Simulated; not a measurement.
**Run report: C₃H₄F₄O, molecular dynamics (part 1 of 2)**

C₃H₄F₄O, SMILES FCOC(F)C(F)F, computed with RKS r2SCAN-d3bjatm/def2-SVP.

The geometry comes from this level: PBE0-D4/def2-TZVP. Figures and captions count atoms from 1; the log counts them from 0 in places.

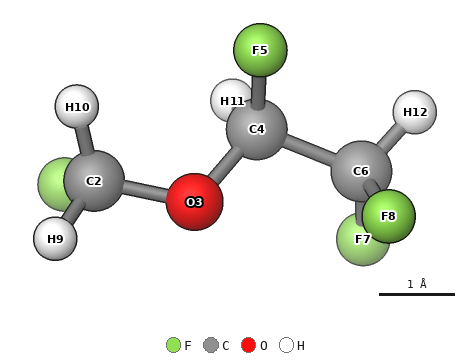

**Figure 1.** The input geometry (ball-and-stick view, seen at a tilt; atoms are numbered from 1 in the order of the input).

Input file
```yaml
crystal:
  periodic: [false, false, false]
  atoms:
    - {symbol: F, position_ang: [-1.028700, -2.202186, 0.447916]}
    - {symbol: C, position_ang: [-0.766351, -1.141158, 1.276263]}
    - {symbol: O, position_ang: [0.223426, -0.339066, 0.733540]}
    - {symbol: C, position_ang: [-0.154629, 0.382314, -0.369686]}
    - {symbol: F, position_ang: [-0.956148, 1.438897, -0.004376]}
    - {symbol: C, position_ang: [1.086605, 0.953715, -1.039562]}
    - {symbol: F, position_ang: [1.793872, -0.056160, -1.588998]}
    - {symbol: F, position_ang: [1.864720, 1.581878, -0.141050]}
    - {symbol: H, position_ang: [-0.374563, -1.522721, 2.218534]}
    - {symbol: H, position_ang: [-1.702097, -0.591273, 1.413687]}
    - {symbol: H, position_ang: [-0.718121, -0.223865, -1.087605]}
    - {symbol: H, position_ang: [0.808886, 1.664427, -1.824664]}
basis:
  gaussian: {orbitals: def2-SVP}
hamiltonian: {xc: {name: r2SCAN}, dispersion: d3bjatm}
md: {timestep: 1 fs, n_steps: 30, ensemble: nve, temperature: 300, initial_velocities: maxwell_boltzmann, seed: 144}
```

Run on 4 threads of Arm Neoverse V1, 23 GiB of memory available, shared host.

Command:
```bash
dft run in.yaml --threads 4 --pin off --events-out ev --progress --plain --max-ram 11315MiB
```

The program's output
```
Functional definition: r2SCAN
  name "r2SCAN"
  cite "Furness, Kaplan, Ning, Perdew & Sun, J. Phys. Chem. Lett. 11, 8208 (2020) doi:10.1021/acs.jpclett.0c02405"
  cite "Furness, Kaplan, Ning, Perdew & Sun, J. Phys. Chem. Lett. 11, 9248 (2020) doi:10.1021/acs.jpclett.0c03077"
  parent r2scan
  parameter k0 = 0.174
  parameter k1 = 0.065
  parameter a1 = 4.9479
  exchange = r2scan_x(k0 = k0, k1 = k1, a1 = a1)
  correlation = r2scan_c
1441 factors; their error is unknown
mean field evaluation 1: about -16067.4481 eV, gradient 4.3e1 eV
mean field evaluation 2: about -16066.0186 eV, gradient 5.3e1 eV
mean field evaluation 4: about -16070.5178 eV, gradient 2.4e0 eV
mean field evaluation 8: about -16070.5402 eV, gradient 5.8e-2 eV
mean field evaluation 16: about -16070.4452 eV, gradient 2.6e-4 eV
mean field -16070.44517421 eV, -590.5779672133 hartree, gradient 4.0e-5 eV, S^2 0.000000; 0 other end points of the search recorded, 0 dependent functions left out
the calculation of the forces begins
reference -16070.44518169 eV, -590.5779674883 hartree; 33, 33 occupied and 99, 99 virtual orbitals, 1441 factors
md step     0: t =     0.00 fs  T =   300.0 K  F+E_penalty+E_count = -16070.50288457 eV  E_kin = 0.387780 eV  conserved = -16070.11510457 eV  (28 SCF iters)
these checks for a lower state are left out or cut short: starts, cluster_reference, orbital_swaps, neighbouring_geometries, increment
1441 factors; their error is unknown
mean field -16070.40382702 eV, -590.5764477321 hartree, gradient 1.7e-5 eV, S^2 0.000000; 0 other end points of the search recorded, 0 dependent functions left out
the calculation of the forces begins
reference -16070.40383449 eV, -590.5764480064 hartree; 33, 33 occupied and 99, 99 virtual orbitals, 1441 factors
md step     1: t =     1.00 fs  T =   270.4 K  F+E_penalty+E_count = -16070.46154413 eV  E_kin = 0.349534 eV  conserved = -16070.11200987 eV  (31 SCF iters)
[... from here on the SCF iterations and repeated set-up lines of each step are left out, up to the last step ...]
md step     2: t =     2.00 fs  T =   226.4 K  F+E_penalty+E_count = -16070.40106995 eV  E_kin = 0.292702 eV  conserved = -16070.10836757 eV  (31 SCF iters)
md step     3: t =     3.00 fs  T =   203.6 K  F+E_penalty+E_count = -16070.37277048 eV  E_kin = 0.263112 eV  conserved = -16070.10965854 eV  (31 SCF iters)
md step     4: t =     4.00 fs  T =   192.0 K  F+E_penalty+E_count = -16070.36058293 eV  E_kin = 0.248175 eV  conserved = -16070.11240757 eV  (31 SCF iters)
md step     5: t =     5.00 fs  T =   164.8 K  F+E_penalty+E_count = -16070.32490102 eV  E_kin = 0.213006 eV  conserved = -16070.11189481 eV  (31 SCF iters)
md step     6: t =     6.00 fs  T =   124.2 K  F+E_penalty+E_count = -16070.26992634 eV  E_kin = 0.160593 eV  conserved = -16070.10933367 eV  (32 SCF iters)
md step     7: t =     7.00 fs  T =    96.7 K  F+E_penalty+E_count = -16070.23246193 eV  E_kin = 0.125016 eV  conserved = -16070.10744612 eV  (32 SCF iters)
md step     8: t =     8.00 fs  T =   103.6 K  F+E_penalty+E_count = -16070.24147841 eV  E_kin = 0.133941 eV  conserved = -16070.10753755 eV  (32 SCF iters)
md step     9: t =     9.00 fs  T =   143.5 K  F+E_penalty+E_count = -16070.29532519 eV  E_kin = 0.185501 eV  conserved = -16070.10982457 eV  (32 SCF iters)
md step    10: t =    10.00 fs  T =   190.1 K  F+E_penalty+E_count = -16070.35874407 eV  E_kin = 0.245737 eV  conserved = -16070.11300682 eV  (31 SCF iters)
md step    11: t =    11.00 fs  T =   210.6 K  F+E_penalty+E_count = -16070.38590148 eV  E_kin = 0.272236 eV  conserved = -16070.11366517 eV  (31 SCF iters)
md step    12: t =    12.00 fs  T =   201.2 K  F+E_penalty+E_count = -16070.37041090 eV  E_kin = 0.260074 eV  conserved = -16070.11033678 eV  (31 SCF iters)
md step    13: t =    13.00 fs  T =   194.6 K  F+E_penalty+E_count = -16070.35995896 eV  E_kin = 0.251564 eV  conserved = -16070.10839492 eV  (31 SCF iters)
md step    14: t =    14.00 fs  T =   208.9 K  F+E_penalty+E_count = -16070.38126966 eV  E_kin = 0.270004 eV  conserved = -16070.11126539 eV  (31 SCF iters)
md step    15: t =    15.00 fs  T =   217.8 K  F+E_penalty+E_count = -16070.39515321 eV  E_kin = 0.281531 eV  conserved = -16070.11362235 eV  (31 SCF iters)
md step    16: t =    16.00 fs  T =   196.3 K  F+E_penalty+E_count = -16070.36593968 eV  E_kin = 0.253688 eV  conserved = -16070.11225120 eV  (31 SCF iters)
md step    17: t =    17.00 fs  T =   155.7 K  F+E_penalty+E_count = -16070.31074325 eV  E_kin = 0.201293 eV  conserved = -16070.10944993 eV  (31 SCF iters)
md step    18: t =    18.00 fs  T =   126.3 K  F+E_penalty+E_count = -16070.27108812 eV  E_kin = 0.163305 eV  conserved = -16070.10778330 eV  (30 SCF iters)
md step    19: t =    19.00 fs  T =   127.3 K  F+E_penalty+E_count = -16070.27288507 eV  E_kin = 0.164590 eV  conserved = -16070.10829487 eV  (32 SCF iters)
md step    20: t =    20.00 fs  T =   152.7 K  F+E_penalty+E_count = -16070.30817830 eV  E_kin = 0.197399 eV  conserved = -16070.11077948 eV  (32 SCF iters)
md step    21: t =    21.00 fs  T =   175.4 K  F+E_penalty+E_count = -16070.33979278 eV  E_kin = 0.226694 eV  conserved = -16070.11309914 eV  (32 SCF iters)
md step    22: t =    22.00 fs  T =   173.3 K  F+E_penalty+E_count = -16070.33597350 eV  E_kin = 0.223997 eV  conserved = -16070.11197645 eV  (32 SCF iters)
md step    23: t =    23.00 fs  T =   159.9 K  F+E_penalty+E_count = -16070.31517391 eV  E_kin = 0.206660 eV  conserved = -16070.10851377 eV  (32 SCF iters)
md step    24: t =    24.00 fs  T =   167.7 K  F+E_penalty+E_count = -16070.32552601 eV  E_kin = 0.216821 eV  conserved = -16070.10870535 eV  (31 SCF iters)
md step    25: t =    25.00 fs  T =   195.2 K  F+E_penalty+E_count = -16070.36458445 eV  E_kin = 0.252337 eV  conserved = -16070.11224713 eV  (31 SCF iters)
md step    26: t =    26.00 fs  T =   208.2 K  F+E_penalty+E_count = -16070.38258135 eV  E_kin = 0.269158 eV  conserved = -16070.11342311 eV  (31 SCF iters)
md step    27: t =    27.00 fs  T =   192.0 K  F+E_penalty+E_count = -16070.35965045 eV  E_kin = 0.248201 eV  conserved = -16070.11144991 eV  (31 SCF iters)
md step    28: t =    28.00 fs  T =   165.2 K  F+E_penalty+E_count = -16070.32266453 eV  E_kin = 0.213565 eV  conserved = -16070.10909918 eV  (31 SCF iters)
md step    29: t =    29.00 fs  T =   153.8 K  F+E_penalty+E_count = -16070.30706881 eV  E_kin = 0.198829 eV  conserved = -16070.10823971 eV  (31 SCF iters)
these checks for a lower state are left out or cut short: starts, cluster_reference, orbital_swaps, neighbouring_geometries, increment
1441 factors; their error is unknown
mean field -16070.26810755 eV, -590.5714601337 hartree, gradient 1.5e-5 eV, S^2 0.000000; 0 other end points of the search recorded, 0 dependent functions left out
the calculation of the forces begins
reference -16070.26811504 eV, -590.5714604089 hartree; 33, 33 occupied and 99, 99 virtual orbitals, 1441 factors
1441 factors; their error is unknown
mean field evaluation 256: about -16070.3510 eV, gradient 8.3e-1 eV
mean field -16070.26810755 eV, -590.5714601337 hartree, gradient 1.8e-5 eV, S^2 0.000000; 1 other end points of the search recorded, 0 dependent functions left out
the calculation of the forces begins
reference -16070.26811504 eV, -590.5714604089 hartree; 33, 33 occupied and 99, 99 virtual orbitals, 1441 factors
md step    30: t =    30.00 fs  T =   167.7 K  F+E_penalty+E_count = -16070.32621620 eV  E_kin = 0.216832 eV  conserved = -16070.10938412 eV  (29 SCF iters)
```

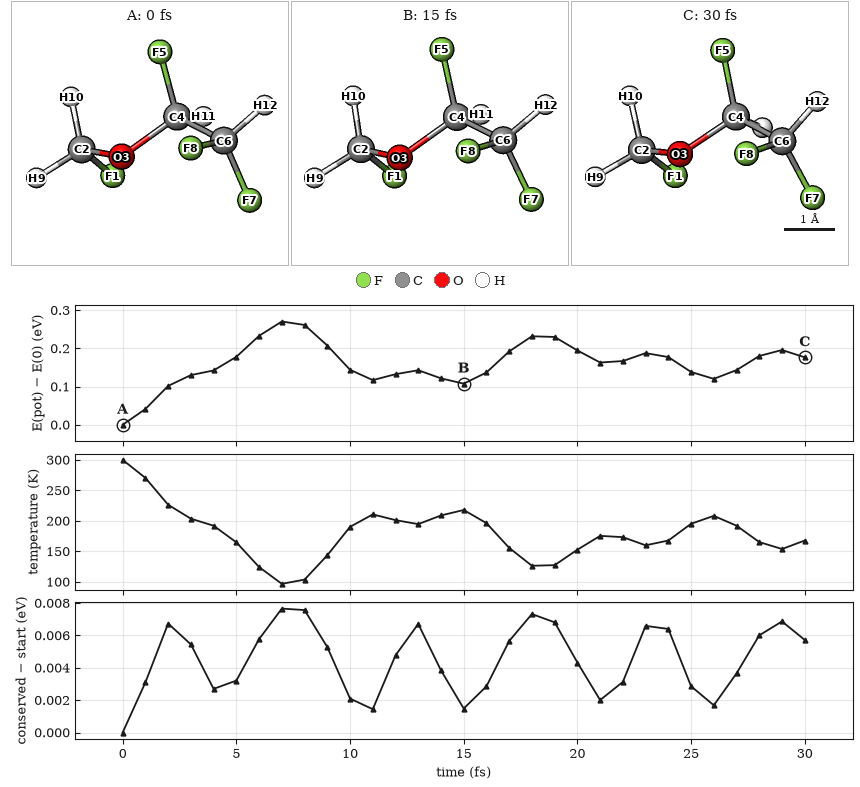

**Figure 2.** Frames of the molecular dynamics (ball-and-stick, seen at a tilt) above the curves, on which the letters mark them. The trajectory kept here has 31 frames over 30 fs. The temperature starts at 300 K, ranges from 97 to 300 K and averages 171 K over the second half. The potential energy ends 0.177 eV above its first value. The conserved quantity stays within 0.0077 eV. After an unweighted best fit of the last frame on the first, the root-mean-square displacement is 0.11 Å, and H11 has moved furthest (0.20 Å).

```
Total energy: -16070.32622369 eV, -590.5735958623 hartree
Atom 0 at    -0.964322    -2.144050     0.416465 Å, force     0.211683    -0.401913    -0.170875 eV/Å
Atom 1 at    -0.732419    -1.123575     1.283661 Å, force    -1.560680     0.923470     0.303206 eV/Å
Atom 2 at     0.232509    -0.252861     0.783769 Å, force    -0.018115    -0.563638     1.235434 eV/Å
Atom 3 at    -0.155156     0.385355    -0.342003 Å, force     0.203784    -1.118150    -1.722860 eV/Å
Atom 4 at    -1.024347     1.408712    -0.075742 Å, force    -0.170592    -0.100505    -0.084704 eV/Å
Atom 5 at     1.090294     0.946827    -1.006751 Å, force    -0.365846     0.239492     0.584890 eV/Å
Atom 6 at     1.728304    -0.048089    -1.658564 Å, force     0.067088     0.150149    -0.045657 eV/Å
Atom 7 at     1.898717     1.467747    -0.066305 Å, force     0.427248    -0.001160     0.144114 eV/Å
Atom 8 at    -0.382909    -1.500272     2.246812 Å, force     0.322170    -0.185087     0.128958 eV/Å
Atom 9 at    -1.742234    -0.600657     1.432679 Å, force     1.099299    -0.310078    -0.170569 eV/Å
Atom 10 at    -0.573724    -0.399016    -1.065079 Å, force    -0.251608     1.193420     0.551130 eV/Å
Atom 11 at     0.793839     1.766772    -1.660418 Å, force     0.035571     0.174000    -0.753069 eV/Å
Dipole moment:    -0.307374     0.007037     0.044007 e Å
```

Trajectory as extended XYZ (Å, eV, eV/Å), 17 of the 31 frames kept, from step=0 to step=30
```
12
Properties=species:S:1:pos:R:3:forces:R:3 step=0 time_fs=0.0 energy=-16070.50288 temperature=300.0
F    -1.0287   -2.2022    0.4479   -0.0181  -0.0546  -0.0975
C    -0.7664   -1.1412    1.2763    0.0334  -0.2295  -0.2603
O     0.2234   -0.3391    0.7335    0.2830   0.0402   0.0941
C    -0.1546    0.3823   -0.3697    0.1644   0.1891   0.0127
F    -0.9561    1.4389   -0.0044   -0.1133   0.1692   0.0781
C     1.0866    0.9537   -1.0396    0.0256  -0.1491   0.1161
F     1.7939   -0.0562   -1.5890    0.0680  -0.2042  -0.0635
F     1.8647    1.5819   -0.1411    0.0325   0.0779   0.2042
H    -0.3746   -1.5227    2.2185    0.1206  -0.0724   0.3349
H    -1.7021   -0.5913    1.4137   -0.2778   0.2392   0.0545
H    -0.7181   -0.2239   -1.0876   -0.1759  -0.2481  -0.2175
H     0.8089    1.6644   -1.8247   -0.1423   0.2424  -0.2558
12
Properties=species:S:1:pos:R:3:forces:R:3 step=2 time_fs=2.0 energy=-16070.40107 temperature=226.4
F    -1.0257   -2.2022    0.4392    0.1363   0.2257   0.3541
C    -0.7618   -1.1318    1.2870    0.9390  -1.2802  -0.3498
O     0.2274   -0.3405    0.7337    0.3200   0.1514   0.6968
C    -0.1631    0.3838   -0.3588    1.3694   0.7758   0.2092
F    -0.9638    1.4412   -0.0123   -0.2080   0.0115   0.0996
C     1.0860    0.9607   -1.0445   -0.1623  -0.0848   0.2658
F     1.7933   -0.0614   -1.5951   -0.2451   0.2953  -0.0263
F     1.8674    1.5741   -0.1343    0.0418   0.0276   0.0972
H    -0.3985   -1.5055    2.2628    0.1035   0.0033  -0.2945
H    -1.6812   -0.6151    1.4069   -1.2907   0.9358   0.1393
H    -0.6609   -0.2558   -1.0434   -1.1087  -0.7335  -1.1431
H     0.7915    1.7150   -1.8070    0.1049  -0.3279  -0.0482
12
Properties=species:S:1:pos:R:3:forces:R:3 step=4 time_fs=4.0 energy=-16070.36058 temperature=192.0
F    -1.0223   -2.2017    0.4312    0.2697   0.4521   0.7441
C    -0.7547   -1.1262    1.2966   -0.1163  -1.0328  -0.3865
O     0.2321   -0.3416    0.7356    0.3208   0.2764   1.1246
C    -0.1676    0.3874   -0.3476    1.1720  -0.0533  -0.9906
F    -0.9718    1.4436   -0.0201   -0.2170  -0.1488   0.1470
C     1.0849    0.9673   -1.0485   -0.2433  -0.1289   0.4408
F     1.7923   -0.0660   -1.6012   -0.4940   0.7085   0.0297
F     1.8701    1.5663   -0.1274    0.0428  -0.0028  -0.0202
H    -0.4183   -1.4884    2.2966    0.1408  -0.0088  -0.6495
H    -1.7043   -0.6062    1.4048   -0.3850   0.4839   0.0140
H    -0.6424   -0.3117   -1.0384   -0.7689   0.1622  -0.5049
H     0.7779    1.7534   -1.7915    0.2783  -0.7076   0.0517
12
Properties=species:S:1:pos:R:3:forces:R:3 step=6 time_fs=6.0 energy=-16070.26993 temperature=124.2
F    -1.0185   -2.2004    0.4246    0.3480   0.6135   1.0391
C    -0.7480   -1.1238    1.3049   -1.6188  -0.2706  -0.8255
O     0.2376   -0.3420    0.7401    0.2440   0.4150   1.2200
C    -0.1683    0.3908   -0.3396    0.5874  -1.0960  -2.1208
F    -0.9802    1.4457   -0.0276   -0.1357  -0.2818   0.2117
C     1.0831    0.9734   -1.0511   -0.1174  -0.5530   0.8146
F     1.7903   -0.0692   -1.6072   -0.6576   0.9906   0.0911
F     1.8730    1.5586   -0.1205    0.0195  -0.0066  -0.1309
H    -0.4324   -1.4721    2.3068    0.2672  -0.1775  -0.4618
H    -1.7414   -0.5795    1.4034    0.9247  -0.2572  -0.0954
H    -0.6529   -0.3613   -1.0523   -0.1268   1.2299   0.4133
H     0.7746    1.7660   -1.7748    0.2657  -0.6062  -0.1553
```
